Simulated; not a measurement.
# Two ways to exchange couplings in CrCl₃

CrCl₃, trigonal, space group R3̄ (No. 148), with a = 5.996 Å and c = 17.885 Å. Both sets of couplings belong to the same ferromagnetic state, computed with LDA+U (a plane-wave cutoff of 420 eV and 6 × 6 × 6 k-points), with U = 3.5 eV on Cr d. One comes from small turns of the moments, whose directions were held while everything else could respond; the other from the magnetic force theorem: the moments turn rigidly by small angles and nothing else responds. Energies follow E = −Σ J(ij) e(i)·e(j) with each pair counted twice, so J > 0 favours parallel moments.

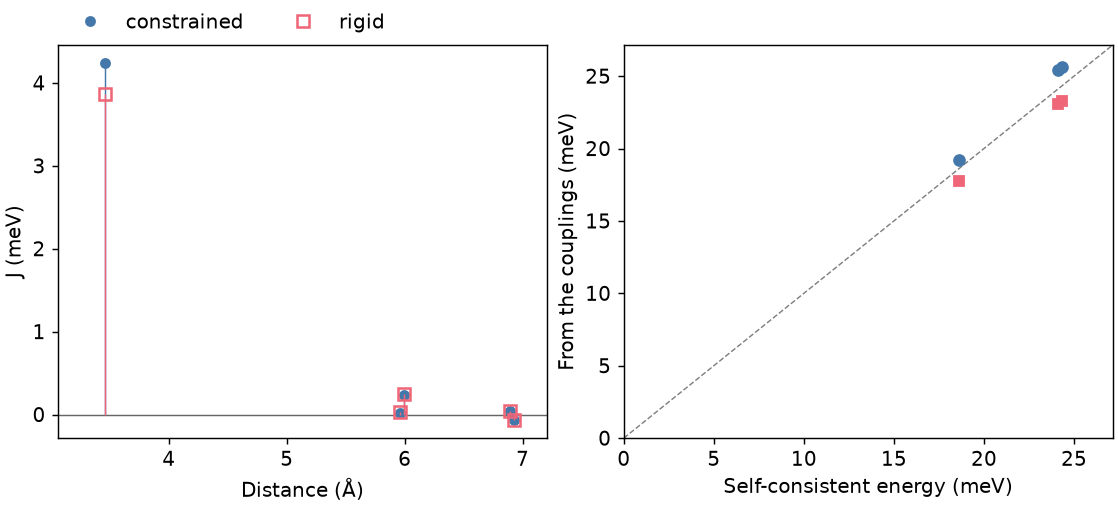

At 3.46 Å, where coupling is strongest, J is 4.24 meV with constrained and 3.87 meV with rigid moments. The second plot sets the energies of three other collinear orders, as the couplings predict them, against self-consistent runs (all per magnetic atom and from this state). The constrained set is off by 1.34 meV at most, the rigid one by 1.00 meV, and neither is better throughout. Rigid moments are the cheaper approximation; they can miss the size of a coupling and at times its sign. The real crystal has ferromagnetic layers that alternate in direction below about 14 K (arXiv:2005.14559); the couplings found here favour parallel layers instead, against experiment. The cell is a computed one from the Materials Project, not a measured one.

What the underlying runs cost (LDA+U, spin-polarised, CrCl3, cutoff 420 eV), all on 4 threads of Arm Neoverse V2, shared host:

| run | atoms | k-mesh | runs | wall time |
| --- | --- | --- | --- | --- |
| SCF | 8 | 6×6×6 | 1 | 19 s |
| SCF | 16 | 3×6×6 | 1 | 16 s |
| SCF | 16 | 6×6×3 | 1 | 36 s |
| SCF, exchange couplings and bands, from a saved state | 8 | 6×6×6 | 2 | 46 s to 5 min each |

Each time is that of one step. Some steps read the files of earlier runs, which need not all be listed here.
